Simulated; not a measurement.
# NaHF₂: a line through a two-coordinate scan, part 2 of 2

How does the energy of NaHF2 (R-3m, No. 166; 4 atoms in the cell) vary with lattice constant a (and b), at lattice constant c = 16.67 Å?

DFT PBEsol+D3(BJ), scalar-relativistic, plane waves, PAW. The steps go on from the part before.

## Step 7: Changed: xc rpbe

File input.yaml:

```yaml
crystal:
  lattice:
    - [1.7138837399, 0.9895112386, 5.5561]
    - [-1.7138837399, 0.9895112386, 5.5561]
    - [0.0, -1.9790224772, 5.5561]
  atoms:
    - { symbol: Na, position: [0.0, 0.0, 0.0] }
    - { symbol: H, position: [0.5, 0.5, 0.5] }
    - { symbol: F, position: [0.4168825606, 0.4168825606, 0.4168825606] }
    - { symbol: F, position: [0.5831174394, 0.5831174394, 0.5831174394] }
basis:
  ecutwfc: 520.0
kpoints:
  mp_grid: { grid: [9, 9, 9] }
hamiltonian:
  xc: rpbe
  pseudopotentials: { kind: paw }
  dispersion: d3bj
scf:
  occupations: { method: gaussian, width: 0.05 }
output:
  forces: true
  eigenvalues: true
  stress: true
```

Command:

```sh
> dft run input.yaml --threads 1 --pin off --max-ram 2048MiB --backend cpu --events-out ev --progress --plain --runs-dir out
```

What it wrote, cut to the lines that bear on the results:

```text
Warning: RAYON_NUM_THREADS=1 ignored (pool sized by the plan → 1); use --threads N
[...]
Pseudopotentials: kind: paw
Pseudopotential: Na, paw, valence charge 9, recommended cutoff 420 eV (normal), Na.paw
Pseudopotential: H, paw, valence charge 1, recommended cutoff 420 eV (normal), H.paw
Pseudopotential: F, paw, valence charge 7, recommended cutoff 420 eV (normal), F.paw
Functional definition: RPBE
[...]
Crystal: 4 atoms, lattice volume = 56.536 Å³
Basis set: ecut = 520 eV, 1521 PW (Γ), FFT grids on a1−a3, a2−a3, a3, exchange–correlation on 54×54×90 points (8 copies of the dense FFT grid, shifted against one another)
Bands: 16, of which v1, the nominal top of the filled ones, is band 12 counted from 1 (11 counted from 0)
Symmetry: 12 space group operations
Space group: R-3m (ITA 166), of the structure as read, at distance tolerance 3.8e-5 Å
k-points: 85 of 729
[...]
SCF iter   1: F=—  HF=-3129.568248 eV  |F-HF|=—  |Δ(HF+E_count)|=         —  Δρ=3.89e-3  dr2=7.20e-3  ethr=1.77e-3  ⟨swp⟩=6.0  Hψ=6969  notcnv=0
[...]
WARN: dispersion: an atom stands within reach of a switch of its C6 between two reference coordination numbers of its element: through that C6 alone, e_disp changes by 0.025 eV or more while the distances to its neighbours run over a stretch of 0.05 Å that contains this geometry (sites [...]
SCF converged after 6 iterations
Free energy (F): -3129.567314 eV
[...]
E sigma→0 (E₀):  -3129.567314 eV
Fermi energy:    0.505535 eV
[...]
--- Forces (eV/Å), atoms counted from 1 ---
  atom   1  Na     0.00000000    -0.00000000     0.00000000
  atom   2  H      0.00000000     0.00000000     0.00000000
  atom   3  F      0.00000000     0.00000000     2.15510506
  atom   4  F      0.00000000    -0.00000000    -2.15510506
[...]
--- Stress (GPa, compression-positive) ---
       -3.283253       0.000000      -0.000000
        0.000000      -3.283253      -0.000000
       -0.000000      -0.000000     -26.646325
  P = ⅓ Tr σ = -11.0709 GPa (-110.709 kbar)
--- Band table (eV; the first three rows and the last of 85) ---
  k-point 0: bands = ["-49.8453", "-22.0047", "-21.9922", "-21.5825", "-21.5825", "-21.1906", "-6.0598", "-3.0072", "-2.5181", "-2.5181", "-2.4593", "-2.4593", "3.3797", "8.5562", "9.4977", "11.2374"]
[...]
```

Run time: 9.1 s. Hardware: 1 thread of Arm Neoverse N1, shared host; peak memory 0.36 GiB.

| run | ending | energy change | pressure (GPa) | gap (eV) | force (eV/Å) | cycles | time |
| --- | --- | --- | --- | --- | --- | --- | --- |
| step 6 | converged | - | -10.8 | 5.51 | 2.36 | 6 | 8.9 s |
| variant | converged | not comparable | -11.1 | 5.75 | 2.16 | 6 | 9.1 s |

A change of functional puts the total energy on another scale; the gap on the mesh goes from 5.51 to 5.75 eV and the largest force goes from 2.36 to 2.16 eV/Å.

## Step 8: The run at (3.508 Å, 16.67 Å)

File input.yaml:

```yaml
crystal:
  lattice:
    - [1.75385, 1.0125857696, 5.5561]
    - [-1.75385, 1.0125857696, 5.5561]
    - [0.0, -2.0251715392, 5.5561]
  atoms:
    - { symbol: Na, position: [0.0, 0.0, 0.0] }
    - { symbol: H, position: [0.5, 0.5, 0.5] }
    - { symbol: F, position: [0.4168825606, 0.4168825606, 0.4168825606] }
    - { symbol: F, position: [0.5831174394, 0.5831174394, 0.5831174394] }
basis:
  ecutwfc: 520.0
kpoints:
  mp_grid: { grid: [9, 9, 9] }
hamiltonian:
  xc: pbesol
  pseudopotentials: { kind: paw }
  dispersion: d3bj
scf:
  occupations: { method: gaussian, width: 0.05 }
output:
  forces: true
  stress: true
  eigenvalues: true
```

Command:

```sh
> dft run input.yaml --threads 1 --pin off --max-ram 2048MiB --backend cpu --events-out ev --progress --plain --runs-dir out
```

What it wrote, cut to the lines that bear on the results:

```text
[...]
SCF converged after 6 iterations
Free energy (F): -3094.991731 eV
[...]
E sigma→0 (E₀):  -3094.991731 eV
Fermi energy:    -0.063940 eV
[...]
--- Forces (eV/Å), atoms counted from 1 ---
  atom   1  Na    -0.00000000     0.00000000     0.00000000
  atom   2  H      0.00000000     0.00000000     0.00000000
  atom   3  F      0.00000000    -0.00000000     2.34332356
  atom   4  F     -0.00000000     0.00000000    -2.34332356
[...]
--- Stress (GPa, compression-positive) ---
       -2.305722       0.000000       0.000000
        0.000000      -2.305722       0.000000
       -0.000000       0.000000     -28.157026
  P = ⅓ Tr σ = -10.9228 GPa (-109.228 kbar)
--- Band table (eV; the first three rows and the last of 85) ---
  k-point 0: bands = ["-49.8539", "-22.2091", "-22.1676", "-21.9235", "-21.9235", "-21.4778", "-6.4355", "-3.4299", "-2.9718", "-2.9718", "-2.9049", "-2.9049", "2.6843", "7.8493", "8.5590", "10.4427"]
[...]
```

Run time: 9.4 s. Hardware: 1 thread of Arm Neoverse N1, shared host; peak memory 0.36 GiB.

That is 303 meV/atom from the zero.

## Step 9: Point (3.588 Å, 16.67 Å)

input.yaml: that of step 8 with these lines changed.

```diff
@@ -2,5 +2,5 @@
   lattice:
-    - [1.75385, 1.0125857696, 5.5561]
-    - [-1.75385, 1.0125857696, 5.5561]
-    - [0.0, -2.0251715392, 5.5561]
+    - [1.79385, 1.0356797804, 5.5561]
+    - [-1.79385, 1.0356797804, 5.5561]
+    - [0.0, -2.0713595608, 5.5561]
   atoms:
```

Command:

```sh
> dft run input.yaml --threads 1 --pin off --max-ram 2048MiB --backend cpu --events-out ev --progress --plain --runs-dir out
```

What it wrote, cut to the lines that bear on the results:

```text
Warning: RAYON_NUM_THREADS=1 ignored (pool sized by the plan → 1); use --threads N
[...]
Pseudopotentials: kind: paw
Pseudopotential: Na, paw, valence charge 9, recommended cutoff 420 eV (normal), Na.paw
Pseudopotential: H, paw, valence charge 1, recommended cutoff 420 eV (normal), H.paw
Pseudopotential: F, paw, valence charge 7, recommended cutoff 420 eV (normal), F.paw
Functional definition: PBEsol
[...]
Crystal: 4 atoms, lattice volume = 61.935 Å³
Basis set: ecut = 520 eV, 1683 PW (Γ), FFT grids on a1−a3, a2−a3, a3, exchange–correlation on 54×54×90 points (8 copies of the dense FFT grid, shifted against one another)
Bands: 16, of which v1, the nominal top of the filled ones, is band 12 counted from 1 (11 counted from 0)
Symmetry: 12 space group operations
Space group: R-3m (ITA 166), of the structure as read, at distance tolerance 4.0e-5 Å
k-points: 85 of 729
[...]
SCF iter   6: F=-3094.947549 eV  HF=-3094.947548 eV  |F-HF|=7.09e-8  |Δ(HF+E_count)|=   8.11e-7  Δρ=6.05e-6  dr2=1.27e-8  ethr=4.17e-10  ⟨swp⟩=6.0  Hψ=6279  notcnv=0
[...]
SCF converged after 6 iterations
Free energy (F): -3094.947549 eV
[...]
E sigma→0 (E₀):  -3094.947549 eV
Fermi energy:    -0.293941 eV
[...]
--- Forces (eV/Å), atoms counted from 1 ---
  atom   1  Na     0.00000000     0.00000000    -0.00000000
  atom   2  H     -0.00000000    -0.00000000     0.00000000
  atom   3  F      0.00000000    -0.00000000     2.33555213
  atom   4  F      0.00000000     0.00000000    -2.33555213
[...]
--- Stress (GPa, compression-positive) ---
       -2.851461       0.000000       0.000000
        0.000000      -2.851461       0.000000
        0.000000       0.000000     -26.975972
  P = ⅓ Tr σ = -10.8930 GPa (-108.930 kbar)
--- Band table (eV; the first three rows and the last of 85) ---
  k-point 0: bands = ["-50.1794", "-22.4401", "-22.3371", "-22.2487", "-22.2487", "-21.7510", "-6.5792", "-3.6072", "-3.1973", "-3.1973", "-3.1224", "-3.1224", "2.4439", "7.5687", "8.2062", "10.0679"]
[...]
```

It took 9.5 s on 1 thread of Arm Neoverse N1, shared host; peak memory 0.37 GiB.

On the map this point reads 314 meV/atom.

## Step 10: The same system, input altered

input.yaml: that of step 9 with these lines changed.

```diff
@@ -13,3 +13,3 @@
 kpoints:
-  mp_grid: { grid: [9, 9, 9] }
+  mp_grid: { grid: [9, 9, 9], kspacing: 0.3 }
 hamiltonian:
@@ -20,5 +20,6 @@
   occupations: { method: gaussian, width: 0.05 }
+  max_iter: 50
 output:
   forces: true
+  eigenvalues: true
   stress: true
-  eigenvalues: true
```

Command:

```sh
> dft run input.yaml --threads 1 --pin off --max-ram 2048MiB --backend cpu --events-out ev --progress --plain --runs-dir out
```

What it wrote:

```text
Error: invalid value for `kpoints.mp_grid.kspacing`: mutually exclusive with `grid` — set one or the other
```

Wall time 0.16 s (1 thread of Arm Neoverse N1, shared host); peak memory 0.073 GiB.

## Step 11: What went wrong

The program refused the input before any cycle. The line that matters: «invalid value for `kpoints.mp_grid.kspacing`: mutually exclusive with `grid` — set one or the other»

The suspect setting: kpoints.mp_grid.kspacing is 0.3. No mesh follows from the k-point block as it stands.

The cure: delete kpoints.mp_grid.kspacing.

## Step 12: The run at (3.668 Å, 16.67 Å)

input.yaml: that of step 9 with these lines changed.

```diff
@@ -2,5 +2,5 @@
   lattice:
-    - [1.79385, 1.0356797804, 5.5561]
-    - [-1.79385, 1.0356797804, 5.5561]
-    - [0.0, -2.0713595608, 5.5561]
+    - [1.83385, 1.0587737912, 5.5561]
+    - [-1.83385, 1.0587737912, 5.5561]
+    - [0.0, -2.1175475823, 5.5561]
   atoms:
```

Command:

```sh
> dft run input.yaml --threads 1 --pin off --max-ram 2048MiB --backend cpu --events-out ev --progress --plain --runs-dir out
```

What it wrote, cut to the lines that bear on the results:

```text
[...]
SCF converged after 6 iterations
Free energy (F): -3094.894047 eV
[...]
E sigma→0 (E₀):  -3094.894047 eV
Fermi energy:    -0.504524 eV
[...]
--- Forces (eV/Å), atoms counted from 1 ---
  atom   1  Na    -0.00000000     0.00000000     0.00000000
  atom   2  H     -0.00000000    -0.00000000     0.00000000
  atom   3  F      0.00000000     0.00000000     2.33526780
  atom   4  F      0.00000000    -0.00000000    -2.33526780
[...]
--- Stress (GPa, compression-positive) ---
       -3.266004       0.000000      -0.000000
        0.000000      -3.266004      -0.000000
       -0.000000      -0.000000     -25.823107
  P = ⅓ Tr σ = -10.7850 GPa (-107.850 kbar)
--- Band table (eV; the first three rows and the last of 85) ---
  k-point 0: bands = ["-50.4926", "-22.6841", "-22.5609", "-22.5609", "-22.4919", "-21.9829", "-6.7105", "-3.7691", "-3.4008", "-3.4008", "-3.3180", "-3.3180", "2.2206", "7.3100", "7.8839", "9.7199"]
[...]
```

It took 10 s on 1 thread of Arm Neoverse N1, shared host; peak memory 0.38 GiB.

Energy on the map's scale: 327 meV/atom.

## Step 13: Results

What follows sums up all 2 parts.

| lattice constant a (and b) (Å) | step | energy (meV/atom) | slope (meV/atom per Å) | pressure (GPa) | band gap on the k-mesh (eV) | largest force on an atom (eV/Å) |
| --- | --- | --- | --- | --- | --- | --- |
| 3.188 | 3 | 294 | −94 | −9.64 | 5.509 | 2.488 |
| 3.268 | 4 | 289 | −24 | −10.26 | 5.519 | 2.430 |
| 3.348 | 5 | 290 | 34 | −10.64 | 5.520 | 2.388 |
| 3.428 | 6 | 294 | 82 | −10.85 | 5.512 | 2.360 |
| 3.508 | 8 | 303 | 121 | −10.92 | 5.497 | 2.343 |
| 3.588 | 9 | 314 | 154 | −10.89 | 5.476 | 2.336 |
| 3.668 | 12 | 327 | 180 | −10.79 | 5.451 | 2.335 |

Energies count from the relaxed crystal. Slopes come from the forces (and the stress, where the cell changes), not from differences of energies.

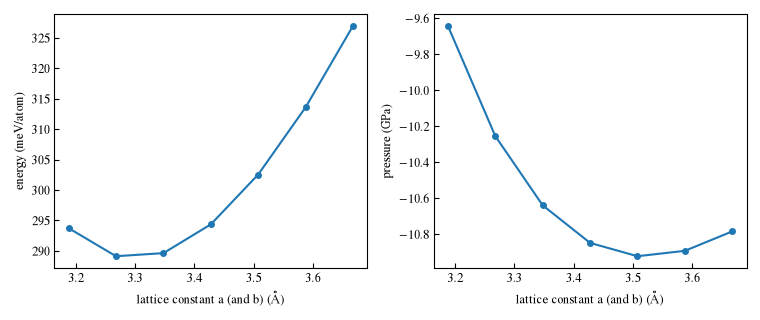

Energy and pressure along the line.

| run | outcome |
| --- | --- |
| step 7, run with xc rpbe (against step 6) | converged; the gap on the mesh goes from 5.51 to 5.75 eV; the largest force goes from 2.36 to 2.16 eV/Å |
| step 10, run with kspacing 0.3 (against step 9) | refused |

Along the line the energy is lowest at 3.268 Å, 289 meV/atom from the zero. The highest point computed, at 3.668 Å, lies 38 meV/atom above the lowest. This is one cut through a surface in two coordinates; the map's lowest point lies off it.

These are semilocal Kohn-Sham gaps, which aren't the measured quantity. Such gaps usually fall short of the measured ones.
